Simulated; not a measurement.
# N_S in ZnS (F-43m): charge-transition levels and formation energies

Wanted: the transition levels of a substitutional impurity in ZnS (F-43m), from a cell of 54 host atoms with 1 S taken out and 1 N put in.

Calculated with an electronic-structure code; place-levels on r2SCAN runs: charge-transition levels and formation energies with image-charge correction and potential alignment at the atomic sites; PAW set soft_1.

Experimental background.

“Electronic, vibrational, and thermodynamic properties of ZnS (zincblende and rocksalt structure)” (2009, arxiv:0911.5022) quotes from earlier work for ZnS, zincblende (literature value, sample not described, 19 K): band gap (direct gap E0 at Gamma) 3.85 eV [literature value at 19 K; includes electron-phonon renormalization, which the paper puts …].

### 1. The structure

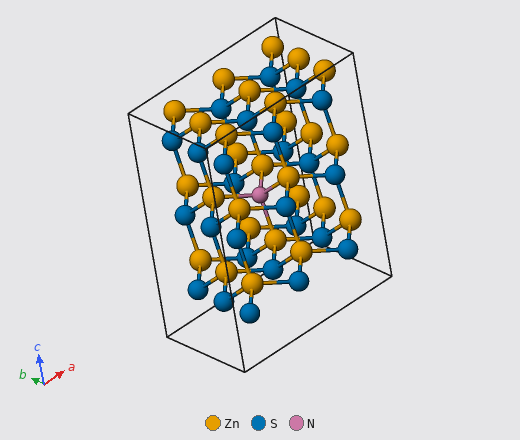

The starting structure, seen slightly off an axis (zinc orange, sulfur blue, nitrogen pink).

The cell holds 54 atoms: 27 Zn, 26 S and 1 N. Cell: a = 11.435 Å, b = 11.435 Å, c = 11.435 Å, α = 60.0°, β = 60.0°, γ = 60.0°. It derives from ZnS (space group F-43m). Nearest the centre at fractional (0.250, 0.583, 0.583): N10 at 0.00 Å, Zn35 at 2.33 Å, Zn17 at 2.33 Å, Zn29 at 2.33 Å, Zn33 at 2.33 Å, S16 at 3.81 Å, S12 at 3.81 Å, S52 at 3.81 Å.

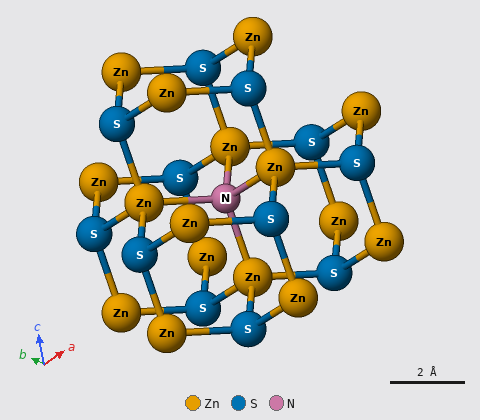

The atoms within 5 Å of the centre.

Screening for the image-charge correction: ε∞ = 6.09, ε0 = 9.21, computed on the host (DFPT, PBEsol, on the r2SCAN cell), and a cell off the functional's own equilibrium shifts the ionic part.

The cell's shortest repeat is 11.4 Å.

### 2. Charge states

Levels follow from differences of total energies between charge states, each relaxed by itself.

Random displacements of about 0.05 Å break the site symmetry at the start, so that the relaxation can reach a distorted minimum if there is one. Forces are taken at one point at (¼, ¼, ¼). The cell holds 1 electron more than the neutral one, with a uniform background that keeps it neutral on the whole.

The sampling was tested on the host first: at the k-points planned (1x1x1 shifted 0.25 0.25 0.25) its energy lies 0.049 eV an atom from the dense-mesh value, so the final energies take a denser sampling.

One of the inputs; charge, spin and start change from state to state.

Input file qm1.relax/input.yaml:

```yaml
crystal:
  lattice:
    - [0.0, 8.08548368, 8.08548368]
    - [8.08548368, 0.0, 8.08548368]
    - [8.08548368, 8.08548368, 0.0]
  atoms:
    - { symbol: Zn, position: [0.0, 0.0, 0.0] }
    - { symbol: S, position: [0.25, 0.25, 0.25] }
    - { symbol: Zn, position: [0.0, 0.0, 0.33333333] }
    - { symbol: S, position: [0.25, 0.25, 0.58333333] }
    - { symbol: Zn, position: [0.0, 0.0, 0.66666667] }
    - { symbol: S, position: [0.25, 0.25, 0.91666667] }
    - { symbol: Zn, position: [0.0, 0.33333333, 0.0] }
    - { symbol: S, position: [0.25, 0.58333333, 0.25] }
    - { symbol: Zn, position: [0.0, 0.33333333, 0.33333333] }
    - { symbol: "N", position: [0.25, 0.58333333, 0.58333333] }
    - { symbol: Zn, position: [0.0, 0.33333333, 0.66666667] }
    - { symbol: S, position: [0.25, 0.58333333, 0.91666667] }
    - { symbol: Zn, position: [0.0, 0.66666667, 0.0] }
    - { symbol: S, position: [0.25, 0.91666667, 0.25] }
    - { symbol: Zn, position: [0.0, 0.66666667, 0.33333333] }
    - { symbol: S, position: [0.25, 0.91666667, 0.58333333] }
    - { symbol: Zn, position: [0.0, 0.66666667, 0.66666667] }
    - { symbol: S, position: [0.25, 0.91666667, 0.91666667] }
    - { symbol: Zn, position: [0.33333333, 0.0, 0.0] }
    - { symbol: S, position: [0.58333333, 0.25, 0.25] }
    - { symbol: Zn, position: [0.33333333, 0.0, 0.33333333] }
    - { symbol: S, position: [0.58333333, 0.25, 0.58333333] }
    - { symbol: Zn, position: [0.33333333, 0.0, 0.66666667] }
    - { symbol: S, position: [0.58333333, 0.25, 0.91666667] }
    - { symbol: Zn, position: [0.33333333, 0.33333333, 0.0] }
    - { symbol: S, position: [0.58333333, 0.58333333, 0.25] }
    - { symbol: Zn, position: [0.33333333, 0.33333333, 0.33333333] }
    - { symbol: S, position: [0.58333333, 0.58333333, 0.58333333] }
    - { symbol: Zn, position: [0.33333333, 0.33333333, 0.66666667] }
    - { symbol: S, position: [0.58333333, 0.58333333, 0.91666667] }
    - { symbol: Zn, position: [0.33333333, 0.66666667, 0.0] }
    - { symbol: S, position: [0.58333333, 0.91666667, 0.25] }
    - { symbol: Zn, position: [0.33333333, 0.66666667, 0.33333333] }
    - { symbol: S, position: [0.58333333, 0.91666667, 0.58333333] }
    - { symbol: Zn, position: [0.33333333, 0.66666667, 0.66666667] }
    - { symbol: S, position: [0.58333333, 0.91666667, 0.91666667] }
    - { symbol: Zn, position: [0.66666667, 0.0, 0.0] }
    - { symbol: S, position: [0.91666667, 0.25, 0.25] }
    - { symbol: Zn, position: [0.66666667, 0.0, 0.33333333] }
    - { symbol: S, position: [0.91666667, 0.25, 0.58333333] }
    - { symbol: Zn, position: [0.66666667, 0.0, 0.66666667] }
    - { symbol: S, position: [0.91666667, 0.25, 0.91666667] }
    - { symbol: Zn, position: [0.66666667, 0.33333333, 0.0] }
    - { symbol: S, position: [0.91666667, 0.58333333, 0.25] }
    - { symbol: Zn, position: [0.66666667, 0.33333333, 0.33333333] }
    - { symbol: S, position: [0.91666667, 0.58333333, 0.58333333] }
    - { symbol: Zn, position: [0.66666667, 0.33333333, 0.66666667] }
    - { symbol: S, position: [0.91666667, 0.58333333, 0.91666667] }
    - { symbol: Zn, position: [0.66666667, 0.66666667, 0.0] }
    - { symbol: S, position: [0.91666667, 0.91666667, 0.25] }
    - { symbol: Zn, position: [0.66666667, 0.66666667, 0.33333333] }
    - { symbol: S, position: [0.91666667, 0.91666667, 0.58333333] }
    - { symbol: Zn, position: [0.66666667, 0.66666667, 0.66666667] }
    - { symbol: S, position: [0.91666667, 0.91666667, 0.91666667] }
  host:
    repeats: [3, 3, 3]
    atoms:
      - { symbol: Zn, position: [0.0, 0.0, 0.0] }
      - { symbol: S, position: [0.75, 0.75, 0.75] }
total_charge: -1
basis:
  ecutwfc: 500
  xc_grid: 2
hamiltonian:
  xc: r2scan
  pseudopotentials: { kind: paw, paw: { folder: soft_1 } }
kpoints:
  mp_grid: { grid: [1, 1, 1], shift: [0.25, 0.25, 0.25] }
scf:
  occupations: { method: fixed }
  max_iter: 60
output:
  forces: true
  charged_corrections:
    epsilon: 6.09
    static_epsilon: 9.21
    defect_position: [0.25, 0.583333, 0.583333]
relax:
  f_tol: 0.02
  max_steps: 80
  random_displacement: { amplitude: 0.05, seed: 1384 }
checkpoint:
  write: "../qm1.relax.run"
  compress: false
  write_wavefunctions: true
  write_every: 100000
```

Command:

```bash
dft run input.yaml --threads 4 --pin off --max-ram 15073MiB --backend cpu --events-out ev --progress --plain --runs-dir out
```

Defect states can disperse in a cell of this size, so the energy is taken again at a 2×2×2 shifted mesh, on the relaxed structure.

The run of this state that the levels use, under r2SCAN:

Input file qm1.point/input.yaml:

```yaml
crystal:
  checkpoint: "../qm1.relax.run"
  host: checkpoint
total_charge: -1
basis:
  ecutwfc: 500
  xc_grid: 2
hamiltonian:
  xc: r2scan
  pseudopotentials: { kind: paw, paw: { folder: soft_1 } }
kpoints:
  mp_grid: { grid: [2, 2, 2], shift: [0.5, 0.5, 0.5] }
scf:
  occupations: { method: fermi_dirac, width: 0.01 }
  max_iter: 60
output:
  forces: true
  eigenvalues: true
  charged_corrections:
    epsilon: 6.09
    static_epsilon: 9.21
    defect_position: [0.25, 0.583333, 0.583333]
  eigenstates: { localisation: true }
  populations: true
  band_densities: [{ bands: [v1, v1] }, { bands: [c1, c1] }]
  write_density: true
  write_potential: true
  volumetric_format: npy
checkpoint:
  read: "../qm1.relax.run"
  write: "../qm1.point.run"
  compress: false
  write_wavefunctions: false
  write_every: 100000
```

Relaxations under r2SCAN at one point at (¼, ¼, ¼); times on 4 threads of Arm Neoverse V2, shared host:

| charge | moment (μB) | occupations | outcome | steps | largest displacement against the far atoms (Å) | time |
| --- | --- | --- | --- | --- | --- | --- |
| −1 | 0 | fixed | converged | 7 | 0.38 | 3.6 min |
| 0 | 1 | fixed | converged | 11 | 0.37 | 15 min |
| +1 | 0 | fixed | not converged | 4 | - | 5.8 min |
| +1 | 0 | fermi-dirac | converged | 6 | 0.37 | 4.8 min |
| +1 | 2 | fixed | converged | 9 | 0.36 | 10 min |

Single points under r2SCAN at a 2×2×2 shifted mesh; times on 4 threads of Arm Neoverse V2, shared host:

| charge | moment (μB) | occupations | outcome | time |
| --- | --- | --- | --- | --- |
| −1 | 0 | fermi-dirac | converged | 3.3 min |
| 0 | 1 | fermi-dirac | converged | 8.7 min |
| +1 | 0 | fermi-dirac | converged | 3.9 min |
| +1 | 2 | fermi-dirac | converged | 7.6 min |

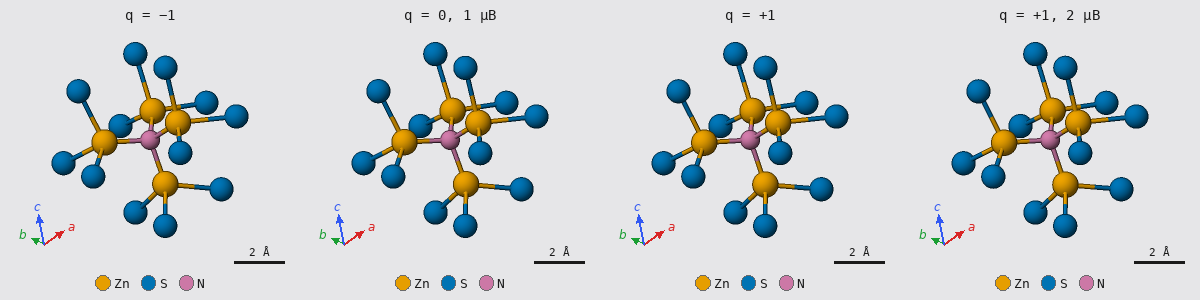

The structures near the centre after relaxation with r2SCAN, by charge.

Distances (Å) from N10 to the nearest atoms after relaxation with r2SCAN:

| charge | moment (μB) | 1. | 2. | 3. | 4. | 5. | 6. |
| --- | --- | --- | --- | --- | --- | --- | --- |
| −1 | 0 | Zn 1.96 | Zn 1.96 | Zn 1.96 | Zn 1.96 | S 3.75 | S 3.75 |
| 0 | 1 | Zn 1.96 | Zn 1.97 | Zn 1.97 | Zn 1.99 | S 3.75 | S 3.76 |
| +1 | 0 | Zn 1.96 | Zn 1.98 | Zn 1.98 | Zn 1.98 | S 3.76 | S 3.76 |
| +1 | 2 | Zn 1.96 | Zn 1.98 | Zn 1.99 | Zn 1.99 | S 3.76 | S 3.76 |

(Part 1 of 2 ends here.)

[Logs are printed without paths, hosts, clocks, repeated set-up lines and the standing remarks that a program may print on its own settings, such as how far it seeks lower states.]

[Hosts, paths, dates, database ids (printed as entryN), source tags and the programs' standing remarks are cut or masked in the printed files.]

[Where a table of states has a column of steps, it counts the stored structures, which are thinned; the runs took as many ionic steps or more.]

[A defect's name tells the site on which it was built; relaxed atoms can leave that site.]

[For some hosts the program warned that the k-mesh of the response run may be too coarse for force constants and the static dielectric constant; such warnings are not shown here.]
